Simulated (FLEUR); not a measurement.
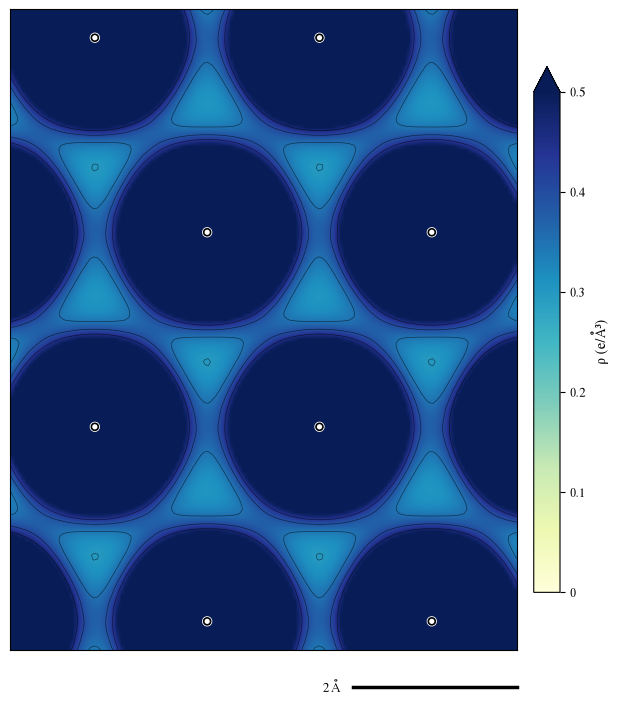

The picture shows: Tc. Electron density on the (001) plane of the conventional cell. Circles mark the nuclei in the plane (Tc).

Space group P6₃/mmc.

Theory: FLEUR, FLEUR Kohn-Sham DFT of a periodic cell, RPBE, spin-orbit coupling, all-electron.

The calculation treats all electrons.

```cif
data_structure
_symmetry_space_group_name_H-M 'P 1'
_symmetry_Int_Tables_number 1
_cell_length_a 2.7400
_cell_length_b 2.7400
_cell_length_c 4.3980
_cell_angle_alpha 90.000
_cell_angle_beta 90.000
_cell_angle_gamma 120.000
_cell_volume 28.59
loop_
_atom_site_label
_atom_site_type_symbol
_atom_site_fract_x
_atom_site_fract_y
_atom_site_fract_z
_atom_site_occupancy
Tc1 Tc 0.66667 0.33333 0.75000 1
Tc2 Tc 0.33333 0.66667 0.25000 1
```

Describe what can be read from this map.

Answer. Atoms in the plane: Tc. Between the atoms the lowest density in this plane is 0.3 e/Å³.

The RPBE band structure with spin-orbit coupling behind this (2 atoms in its input) took 8.3 min of wall time on one thread of Arm Neoverse V2. The command was `inpgen -f crystal.txt -profile fastHighL; fleur_MPI; fleur_MPI (bands)`. The host was shared with other jobs.
